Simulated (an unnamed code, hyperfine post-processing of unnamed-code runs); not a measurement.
# KMnF3: paramagnetic NMR shifts

Aim: the shifts that the unpaired electrons of Mn give to the NMR lines of 19F and 39K in KMnF3 at 330 K.

Calculated with the unnamed code; DFT, PBEsol+U, plane-wave PAW, default files (PAW set soft_2), collinear spin, scalar-relativistic.

## (1) Starting point

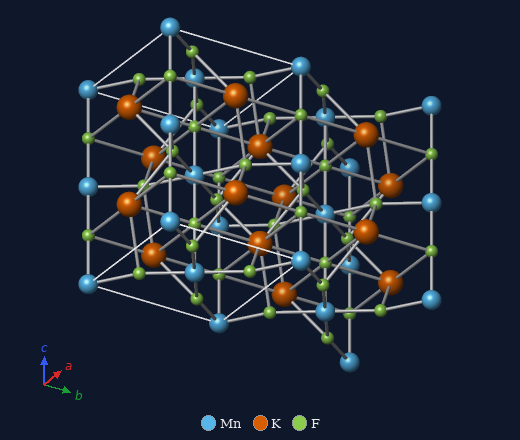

The cell as given, from a free direction (manganese blue, potassium orange, fluorine green). 1×2×1 cells are drawn. This picture shows the conventional cell, with its axes. Some periodic images of atoms are drawn too.

The cell is a computed entry of the Materials Project; it need not be the form that is stable at ambient conditions. The atoms were relaxed beforehand at this level of theory at fixed cell, with all moments parallel.

## (2) The ferromagnetic state

The hyperfine field is read from the state with all Mn moments parallel, which stands for the saturated paramagnet. A Hubbard U holds the open shell closer to the ion than the plain functional does, which changes how much spin reaches the ligands.

Input file input.yaml:

```yaml
crystal:
  lattice:
    - [-2.9379663252, 2.9379663252, 4.2088483726]
    - [2.9379663252, -2.9379663252, 4.2088483726]
    - [2.9379663252, 2.9379663252, -4.2088483726]
  atoms:
    - { symbol: Mn, position: [0.0, 0.0, 0.0], spin: 5.0 }
    - { symbol: Mn, position: [0.5, 0.5, 0.0], spin: 5.0 }
    - { symbol: K, position: [0.75, 0.25, 0.5] }
    - { symbol: K, position: [0.25, 0.75, 0.5] }
    - { symbol: F, position: [0.2032319145, 0.2967680855, 0.5] }
    - { symbol: F, position: [0.7032319145, 0.2032319145, 0.906463829] }
    - { symbol: F, position: [0.7967680855, 0.7032319145, 0.5] }
    - { symbol: F, position: [0.2967680855, 0.7967680855, 0.093536171] }
    - { symbol: F, position: [0.25, 0.25, 0.0] }
    - { symbol: F, position: [0.75, 0.75, 0.0] }
magnetization:
  spin_polarized: true
kpoints:
  mp_grid: { grid: [6, 6, 6] }
scf:
  lower_state_search: "off"
  occupations: { method: fermi_dirac, width: 0.02 }
hamiltonian:
  xc: pbesol
  hubbard: [{ species: Mn, l: d, u_eff: 3.9 }]
output:
  efg:
    contact_densities: true
    quadrupole_moments_barn: { Mn: 0.33, K: 0.0603 }
  forces: false
  write_density: true
  write_potential: true
  elf: true
  volumetric_format: npy
```

Launch:

```console
$ dft run input.yaml --threads 4 --pin off --max-ram 8192MiB --backend cpu --events-out ev --progress --plain --runs-dir out
```

Numbers of over 12 decimals in the logs are rounded to 6 here.

What it wrote:

```text
[a pick of lines, long numbers rounded; other set-up, energy and force rows are left out]
Functional definition: PBEsol
Crystal: 10 atoms, lattice volume = 145.317 Å³
Basis set: ecut = 420 eV, 2791 PW (Γ)
Symmetry: 16 space group operations
Magnetic group: BNS 140.541 (UNI 1201), of the structure as read, at distance tolerance 5.3e-5 Å
k-points: 30 of 216
Functional: x = pbesol(κ = 0.804, μ = 0.123457), c = pbesol(β = 0.046)
SCF iter   1: F=—  HF=-15606.673882 eV  |F-HF|=—  |Δ(HF+E_count)|=         —  Δρ=3.75e-1 (↑1.57e-1 ↓3.75e-1)  dr2=3.81e2  dr2_m=2.09e1  M=5.601 μB ∫|m|=5.601 μB  β_m=0.30  ethr=3.10e-3  ⟨swp⟩=7.8  Hψ=14859  notcnv=0  defer=14
preconditioner: auto → Kerker (q_TF=auto, 2.519 Å⁻¹)  [metal: Δε(μ)=0.002 eV  Ē_g=13.103 eV  σ=0.020 eV  W_gap=0.03  n_scr=50 (ndim 8)  ℏωp=25.8 eV  f_vac=0.010  D(μ)=22.11/eV (n_scr^D=338)]
SCF iter   2: F=—  HF=-15580.911854 eV  |F-HF|=—  |Δ(HF+E_count)|=    2.58e1  Δρ=4.67e-2 (↑4.63e-2 ↓4.67e-2)  dr2=6.54e0  dr2_m=1.03e-1  M=10.000 μB ∫|m|=10.003 μB  β_m=0.30  ethr=3.10e-3  ⟨swp⟩=5.0  Hψ=11099  notcnv=0  defer=351
preconditioner: auto → Resta (q_TF=auto, 2.519 Å⁻¹)  ε∞=3.8  [insulator: Δε(μ)=1.792 eV  Ē_g=15.513 eV  σ=0.020 eV  W_gap=1.00  n_scr=50 (ndim 8)  ℏωp=25.8 eV  f_vac=0.006  D(μ)=0.00/eV (n_scr^D=0)  ε∞_Penn≈3.8]
SCF iter   3: F=—  HF=-15579.463537 eV  |F-HF|=—  |Δ(HF+E_count)|=    1.45e0  Δρ=2.79e-2 (↑2.32e-2 ↓2.79e-2)  dr2=2.31e0  dr2_m=8.49e-2  M=10.000 μB ∫|m|=10.004 μB  β_m=0.30  ethr=3.10e-3  ⟨swp⟩=3.2  Hψ=7676  notcnv=0  defer=390
SCF iter   4: F=—  HF=-15579.243980 eV  |F-HF|=—  |Δ(HF+E_count)|=   2.20e-1  Δρ=1.71e-2 (↑1.33e-2 ↓1.71e-2)  dr2=9.68e-1  dr2_m=7.36e-2  M=10.000 μB ∫|m|=10.005 μB  β_m=0.50  ethr=2.57e-3  ⟨swp⟩=3.2  Hψ=5842  notcnv=0  defer=379
SCF iter   5: F=—  HF=-15579.414448 eV  |F-HF|=—  |Δ(HF+E_count)|=   1.70e-1  Δρ=6.16e-3 (↑4.65e-3 ↓6.16e-3)  dr2=1.51e-1  dr2_m=8.26e-3  M=10.000 μB ∫|m|=10.005 μB  β_m=0.65  ethr=1.08e-3  ⟨swp⟩=3.4  Hψ=6992  notcnv=0  defer=387
SCF iter   6: F=—  HF=-15579.459447 eV  |F-HF|=—  |Δ(HF+E_count)|=   4.50e-2  Δρ=2.12e-3 (↑2.12e-3 ↓1.73e-3)  dr2=1.55e-2  dr2_m=2.71e-4  M=10.000 μB ∫|m|=10.005 μB  β_m=0.74  ethr=1.68e-4  ⟨swp⟩=3.7  Hψ=7008  notcnv=0  defer=387
SCF iter   7: F=—  HF=-15579.460372 eV  |F-HF|=—  |Δ(HF+E_count)|=   9.26e-4  Δρ=9.46e-4 (↑9.46e-4 ↓9.07e-4)  dr2=3.34e-3  dr2_m=5.74e-5  M=10.000 μB ∫|m|=10.005 μB  β_m=0.70  ethr=1.72e-5  ⟨swp⟩=3.6  Hψ=5977  notcnv=0  defer=387
SCF iter   8: F=—  HF=-15579.460336 eV  |F-HF|=—  |Δ(HF+E_count)|=   3.63e-5  Δρ=2.34e-4 (↑2.34e-4 ↓2.07e-4)  dr2=2.61e-4  dr2_m=1.39e-6  M=10.000 μB ∫|m|=10.005 μB  β_m=0.85  ethr=3.71e-6  ⟨swp⟩=2.4  Hψ=5853  notcnv=0  defer=387
SCF iter   9: F=—  HF=-15579.460581 eV  |F-HF|=—  |Δ(HF+E_count)|=   2.45e-4  Δρ=5.10e-5 (↑4.78e-5 ↓5.10e-5)  dr2=7.74e-6  dr2_m=5.53e-7  M=10.000 μB ∫|m|=10.004 μB  β_m=0.88  ethr=2.90e-7  ⟨swp⟩=2.2  Hψ=5727  notcnv=0  defer=387
SCF iter  10: F=—  HF=-15579.460587 eV  |F-HF|=—  |Δ(HF+E_count)|=   5.76e-6  Δρ=4.59e-5 (↑4.59e-5 ↓4.17e-5)  dr2=5.88e-6  dr2_m=1.23e-7  M=10.000 μB ∫|m|=10.005 μB  β_m=0.72  ethr=8.60e-9  ⟨swp⟩=2.0  Hψ=5843  notcnv=0  defer=387
SCF iter  11: F=—  HF=-15579.460586 eV  |F-HF|=—  |Δ(HF+E_count)|=   1.35e-6  Δρ=1.04e-5 (↑1.04e-5 ↓5.46e-6)  dr2=1.25e-7  dr2_m=3.47e-8  M=10.000 μB ∫|m|=10.005 μB  β_m=0.86  ethr=6.53e-9  ⟨swp⟩=2.0  Hψ=5303  notcnv=0  defer=387
SCF iter  12: F=-15579.460586 eV  HF=-15579.460586 eV  |F-HF|=5.54e-9  |Δ(HF+E_count)|=   1.46e-7  Δρ=1.40e-6 (↑1.40e-6 ↓1.11e-6)  dr2=7.53e-9  dr2_m=2.31e-10  M=10.000 μB ∫|m|=10.005 μB  ethr=1.11e-10  ⟨swp⟩=11.4  Hψ=14219  notcnv=0
SCF 1 converged in 12 iterations: F = -15579.460586 eV  dr2 = 7.53e-9
SCF converged after 12 iterations
Magnetization: 10.0000 μB (50.0000 up, 40.0000 down)
Absolute magnetization: 10.0045 μB (∫|ρ↑−ρ↓|, with the PAW one-centre terms)
Per-site moments (μB) at R_I (Å): [(4.216477, 0.868075), (4.216477, 0.868075), (0.000713516, 1.113041), (0.000713516, 1.113041), (0.051559, 0.871817), (0.051559, 0.871817), (0.051559, 0.871817), (0.051559, 0.871817), (0.052357, 0.868075), (0.052357, 0.868075)]
Free energy (F): -15579.460586 eV
Fermi energy:    7.221359 eV
--- PAW observables at the nuclei: V_zz in 10²¹ V/m², potentials from the cell's mean, atoms counted from 1 ---
  atom   1  Mn V_zz =    -0.101759   η = 0.0000   by run symmetry: allowed   C_q = -0.8120 MHz
            electrostatic potential = -3025.797624 V   contact ρ = 87570.707442 e/Å³   contact ρ_s (e/Å³): all electrons -4.588096, valence +5.499218
  atom   2  Mn V_zz =    -0.101759   η = 0.0000   by run symmetry: allowed   C_q = -0.8120 MHz
            electrostatic potential = -3025.797624 V   contact ρ = 87570.707442 e/Å³   contact ρ_s (e/Å³): all electrons -4.588096, valence +5.499218
  atom   3  K  V_zz =    -1.282983   η = 0.0000   by run symmetry: allowed   C_q = -1.8706 MHz
            electrostatic potential = -2065.632894 V   contact ρ = 34664.959379 e/Å³   contact ρ_s (e/Å³): all electrons -0.009297, valence -0.008454
  atom   4  K  V_zz =    -1.282983   η = 0.0000   by run symmetry: allowed   C_q = -1.8706 MHz
            electrostatic potential = -2065.632894 V   contact ρ = 34664.959379 e/Å³   contact ρ_s (e/Å³): all electrons -0.009297, valence -0.008454
  atom   5  F  V_zz =    +6.360310   η = 0.0110   by run symmetry: allowed
            electrostatic potential = -736.728475 V   contact ρ = 3109.144288 e/Å³   contact ρ_s (e/Å³): all electrons +0.846506, valence +0.981856
  atom   6  F  V_zz =    +6.360310   η = 0.0110   by run symmetry: allowed
            electrostatic potential = -736.728475 V   contact ρ = 3109.144288 e/Å³   contact ρ_s (e/Å³): all electrons +0.846506, valence +0.981856
  atom   7  F  V_zz =    +6.360310   η = 0.0110   by run symmetry: allowed
            electrostatic potential = -736.728475 V   contact ρ = 3109.144288 e/Å³   contact ρ_s (e/Å³): all electrons +0.846506, valence +0.981856
  atom   8  F  V_zz =    +6.360310   η = 0.0110   by run symmetry: allowed
            electrostatic potential = -736.728475 V   contact ρ = 3109.144288 e/Å³   contact ρ_s (e/Å³): all electrons +0.846506, valence +0.981856
  atom   9  F  V_zz =    +6.416422   η = 0.0000   by run symmetry: allowed
            electrostatic potential = -736.656228 V   contact ρ = 3109.137600 e/Å³   contact ρ_s (e/Å³): all electrons +0.871402, valence +1.009328
  atom  10  F  V_zz =    +6.416422   η = 0.0000   by run symmetry: allowed
            electrostatic potential = -736.656228 V   contact ρ = 3109.137600 e/Å³   contact ρ_s (e/Å³): all electrons +0.871402, valence +1.009328
--- Band table (eV; the first three rows and the last of 60) ---
  k-point 0 ↑: bands = ["-74.2504", "-74.2503", "-43.1491", "-43.1470", "-43.1466", "-43.1466", "-43.1443", "-43.1443", "-22.8224", "-22.7857", "-17.0214", "-16.6940", "-16.6939", "-16.6744", "-16.6333", "-16.6333", "-6.5397", "-6.5397", "-6.4540", "-6.3845", "-6.3799", "-6.3799", "-0.9978", "-0.6751", "-0.6473", "0.2512", "0.2903", "0.2903", "0.4850", "0.5451", "0.5451", "2.0809", "2.0977", "2.0977", "2.2689", "2.2689", "2.2723", "2.2912", "2.3282", "2.3282", "2.4131", "2.6780", "2.6780", "2.9790", "3.2029", "3.7959", "3.7959", "3.9340", "5.8322", "5.9011", "8.5081", "12.4266", "12.4421", "12.4421", "12.5419", "13.0987", "14.9242", "14.9242", "15.0906", "15.1788"]
  k-point 1 ↑: bands = ["-74.2504", "-74.2503", "-43.1491", "-43.1470", "-43.1466", "-43.1460", "-43.1449", "-43.1443", "-22.8188", "-22.7883", "-17.0001", "-16.6969", "-16.6895", "-16.6740", "-16.6679", "-16.6362", "-6.5204", "-6.4913", "-6.4384", "-6.3847", "-6.3774", "-6.3728", "-0.9529", "-0.6714", "-0.3963", "0.1562", "0.2162", "0.3764", "0.3990", "0.5003", "0.5673", "1.6603", "1.7311", "1.8728", "2.0289", "2.1704", "2.1974", "2.2498", "2.3073", "2.5431", "2.5861", "2.9219", "2.9248", "3.1081", "3.5217", "3.7083", "3.7802", "3.9658", "5.4344", "5.8850", "8.9793", "12.4734", "12.5944", "12.6499", "12.7870", "13.3451", "14.6217", "14.9538", "15.0396", "15.0543"]
  k-point 2 ↑: bands = ["-74.2504", "-74.2504", "-43.1492", "-43.1469", "-43.1467", "-43.1462", "-43.1448", "-43.1443", "-22.8115", "-22.7935", "-16.9625", "-16.7350", "-16.7028", "-16.6770", "-16.6707", "-16.6403", "-6.4817", "-6.4085", "-6.3930", "-6.3918", "-6.3631", "-6.3585", "-0.9400", "-0.6836", "-0.4813", "0.0651", "0.3470", "0.5472", "0.6489", "0.6833", "0.7061", "1.2401", "1.2874", "1.5436", "1.8046", "2.0942", "2.1375", "2.1622", "2.1674", "2.4262", "2.5706", "3.0269", "3.3058", "3.3389", "3.5656", "3.6217", "3.7540", "4.4142", "4.5148", "5.8825", "10.1798", "12.5177", "12.6839", "13.1519", "13.3106", "13.7309", "13.8838", "14.8161", "14.9520", "15.0571"]
  k-point 29 ↓: bands = ["-69.1872", "-69.1872", "-38.1784", "-38.1757", "-38.1757", "-38.1738", "-38.1712", "-38.1712", "-22.8043", "-22.7948", "-16.7805", "-16.6487", "-16.5875", "-16.5363", "-16.5363", "-16.4374", "-6.4538", "-6.4538", "-6.3691", "-6.3691", "-6.3438", "-6.3209", "0.0550", "0.4477", "0.8769", "0.8769", "0.9080", "1.1150", "1.1614", "1.5430", "1.7956", "1.7956", "1.9394", "1.9394", "1.9908", "1.9908", "2.0979", "2.3713", "2.3713", "2.5878", "10.6023", "10.7921", "10.7921", "10.9154", "11.0047", "11.0047", "11.0756", "11.1249", "11.3450", "11.7867", "12.4218", "13.0226", "13.2291", "13.2770", "14.0777", "14.0777", "14.5285", "15.0858", "15.0858", "15.1347"]
Occupation matrices written to <dir>
```

Elapsed: 12 s, on 4 threads of Arm Neoverse V2, shared host; peak memory 0.84 GiB; 43 s of CPU time.

The cell holds 10.00 μB on 2 Mn, so S = 2.50. The contact field is B = (2μ₀/3) μB ρ_s, 7.769 T for 1 e/Å³, and A_iso = γB/(2πS) sums over all ions. The valence part leaves out the polarisation of the shells that the files keep in the core (H has none; for Li and Na most or all inner electrons count as valence):

```
site  atom  atoms in cell                                       links to Mn  field (T)  valence part (T)  A_iso (MHz)
F(1)     5              4                          bonded to 2 Mn at 2.11 Å       6.58              7.63          105
F(2)     9              2                          bonded to 2 Mn at 2.10 Å       6.77              7.84          109
   K     3              2  8 Mn through links of 82 to 90° (16) and 97° (8)    -0.0722           -0.0657      -0.0575
```

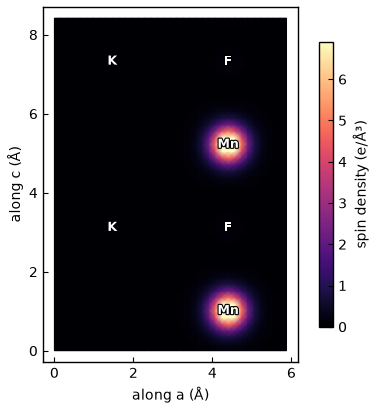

Spin density in the ac plane of the conventional cell at fractional y = 0.000, with atoms of Mn and K and F within 0.2 Å of it. The map starts off the cell's origin, so that atoms lie inside it.

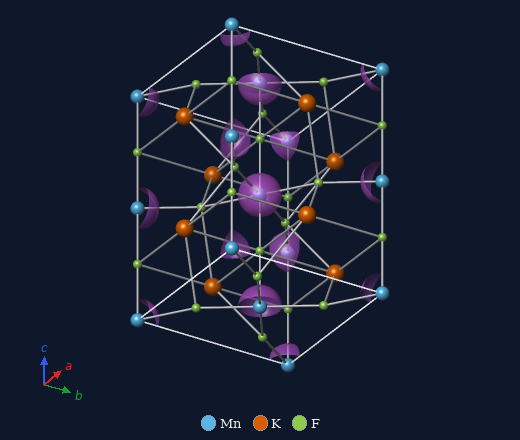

Surface of spin density = 0.65 e/Å³, which holds about 70 % of the integral of its size.

## (3) Reversing single moments

Above the ordering point the moments are not free: their couplings set the Weiss constant, which scales every shift. Reversing one ion measures these couplings, and shows at once how much of each shift that ion sends.

input.yaml: that of step 2 with these lines changed.

```diff
@@ -6,4 +6,4 @@
   atoms:
-    - { symbol: Mn, position: [0.0, 0.0, 0.0], spin: 5.0 }
-    - { symbol: Mn, position: [0.5, 0.5, 0.0], spin: 5.0 }
+    - { symbol: Mn, position: [0.0, 0.0, 0.0], spin: -4.2 }
+    - { symbol: Mn, position: [0.5, 0.5, 0.0], spin: 4.2 }
     - { symbol: K, position: [0.75, 0.25, 0.5] }
@@ -31,5 +31 @@
   forces: false
-  write_density: true
-  write_potential: true
-  elf: true
-  volumetric_format: npy
```

What it wrote:

```text
[a pick of lines, long numbers rounded; other set-up, energy and force rows are left out]
[...]
atom   1  Mn V_zz =    -0.104516   η = 0.0000   by run symmetry: allowed   C_q = -0.8340 MHz
[...]
atom   2  Mn V_zz =    -0.104516   η = 0.0000   by run symmetry: allowed   C_q = -0.8340 MHz
[...]
atom   3  K  V_zz =    -1.280600   η = 0.0000   by run symmetry: allowed   C_q = -1.8672 MHz
[...]
atom   4  K  V_zz =    -1.280600   η = 0.0000   by run symmetry: allowed   C_q = -1.8672 MHz
[...]
atom   5  F  V_zz =    +6.462354   η = 0.0098   by run symmetry: allowed
[...]
atom   6  F  V_zz =    +6.462354   η = 0.0098   by run symmetry: allowed
[...]
atom   7  F  V_zz =    +6.462354   η = 0.0098   by run symmetry: allowed
[...]
atom   8  F  V_zz =    +6.462354   η = 0.0098   by run symmetry: allowed
[...]
atom   9  F  V_zz =    +6.513157   η = 0.0000   by run symmetry: allowed
[...]
atom  10  F  V_zz =    +6.513157   η = 0.0000   by run symmetry: allowed
[...]
Occupation matrices written to <dir>
```

Run time: 11 s. Hardware: 4 threads; peak memory 0.9 GiB; 44 s of CPU time.

The parallel state has -15579.4606 eV at zero smearing. Each flip reverses one ion with all its periodic images. It gives an energy and, by half the change of the contact field, the share of that set of ions in each shift at 330 K (ppm; atoms of one site can get unlike shares):

```
atom reversed  energy (eV)  change (meV)   F(1)   F(2)     K
          Mn1  -15579.5106         -50.0  15600  16100  -172
```

In mean-field theory Θ = ΔE (S + 1) / (6 S k_B): Θ = -135 K. Couplings between an ion and its own images are missing, but in this cell they lie beyond the nearest magnetic neighbours. Θ = 0 is used for the shifts.

## (4) The ladder of functionals

Spin transfer to the ligands hangs on how far the functional delocalises the open shell, so other levels show how much the fields depend on it.

Contact fields (T) with all moments parallel; times on 4 threads of Arm Neoverse V2, shared host. PBE0 ran on a 4×4×4 mesh, against 6×6×6 for the first row. Each level takes the cutoff that its files ask for.

```
              level  moment (μB)  time  F(1)  F(2)        K
PBEsol +U Mn 3.9 eV        10.00  12 s  6.58  6.77  -0.0722
r2SCAN +U Mn 2.5 eV        10.00  23 s  7.60  7.79   -0.190
             r2SCAN        10.00  23 s  8.40  8.61   -0.250
               PBE0        10.00  52 s  7.09  7.27   -0.233
```

## (5) Scaling to the paramagnet

The shift is δ = B · g μB (S + 1) / (3 k_B (T − Θ)) with g = 2; at 330 K and Θ = 0 K one tesla gives 4749 ppm. The anisotropy is a sum over point dipoles on the Mn ions, scaled alike; on atoms bound to Mn, spin in their own p shell adds an anisotropy that this leaves out.

```
site  nucleus  δ_iso (ppm)  with the calculated Θ  reduced anisotropy (ppm)  asymmetry
F(1)      19F        31200                  22200                      8290       0.07
F(2)      19F        32200                  22800                      8870       0.00
   K      39K         -343                   -243                        46       0.00
```

The reduced anisotropy is δ_zz − δ_iso, with zz the principal value farthest from δ_iso. The Weiss constant adds its own doubt: exchange couplings from semilocal functionals with a U can miss even their sign, and a Θ lower by 100 K would lower every shift by 23 %.

## (6) A run that failed

One trial run was spoilt on purpose (a keyword of another program).

input.yaml: that of step 3 with these lines changed.

```diff
@@ -6,4 +6,4 @@
   atoms:
-    - { symbol: Mn, position: [0.0, 0.0, 0.0], spin: -4.2 }
-    - { symbol: Mn, position: [0.5, 0.5, 0.0], spin: 4.2 }
+    - { symbol: Mn, position: [0.0, 0.0, 0.0], spin: 5.0 }
+    - { symbol: Mn, position: [0.5, 0.5, 0.0], spin: 5.0 }
     - { symbol: K, position: [0.75, 0.25, 0.5] }
@@ -20,2 +20,3 @@
   mp_grid: { grid: [6, 6, 6] }
+  KSPACING: 400
 scf:
@@ -23,2 +24,3 @@
   occupations: { method: fermi_dirac, width: 0.02 }
+  max_iter: 60
 hamiltonian:
@@ -30,2 +32,2 @@
     quadrupole_moments_barn: { Mn: 0.33, K: 0.0603 }
-  forces: false
+  forces: true
```

What it wrote:

```text
Error: YAML parse error: error: line 21 column 3: unknown field `KSPACING`, expected one of mp_grid, list, band_path, initial_grid, further_shifts
  --> <input>:21:3
   |
19 | kpoints:
20 |   mp_grid: { grid: [6, 6, 6] }
21 |   KSPACING: 400
   |   ^ unknown field `KSPACING`, expected one of mp_grid, list, band_path, initial_grid, further_shifts
22 | scf:
23 |   lower_state_search: "off"
   |
```

Elapsed: 0.02 s, on 4 threads; peak memory 0.021 GiB.

The program refused it. It gives no fields.

## (7) What came out

* spin of Mn: 2.50
* Weiss constant, mean field (rough, not used): -135 K
* 19F contact shift at 330 K, Θ = 0 K: 31200, 32200 ppm
* 39K contact shift at 330 K, Θ = 0 K: -343 ppm

What this shows: At 330 K the Mn moments shift 19F on F(1) by 31200 ppm, 19F on F(2) by 32200 ppm and 39K on K by -343 ppm, scaled with a pure Curie law. No measured Weiss constant is at hand, and the one from single flips is too rough to scale with, so the shifts are given for a pure Curie law; each 30 K of Θ would move them by about 9 %. The calculated Θ of -135 K would multiply them by 0.71. Over the levels shown that keep the moment, the field at F(1) runs from 6.58 T (PBEsol +U Mn 3.9 eV) to 8.40 T (r2SCAN). 1 further run of this session (trial settings, or flips that did not finish) is not shown. The shift of K is negative: the spin density at the nucleus is opposite to the Mn moments, the mark of spin polarisation outweighing delocalisation. All this holds only well above the ordering temperature and the strongest exchange, neither of which is computed. The orbital (chemical) shift and the pseudocontact shift from g anisotropy are not included. For anions bound to the magnetic ion the point-dipole anisotropy lacks the spin in their own p orbitals, and their lines are broad and relax fast. The dipole sum is for a spherical crystallite; bulk susceptibility, which broadens real lines, and quadrupolar couplings are left out.

[Logs are printed without paths, hosts, clocks, repeated set-up lines and the standing remarks that a program may print on its own settings, such as how far it seeks lower states.]

[Hosts, paths, dates, database ids (printed as entryN), source tags and the programs' standing remarks are cut or masked in the printed files.]
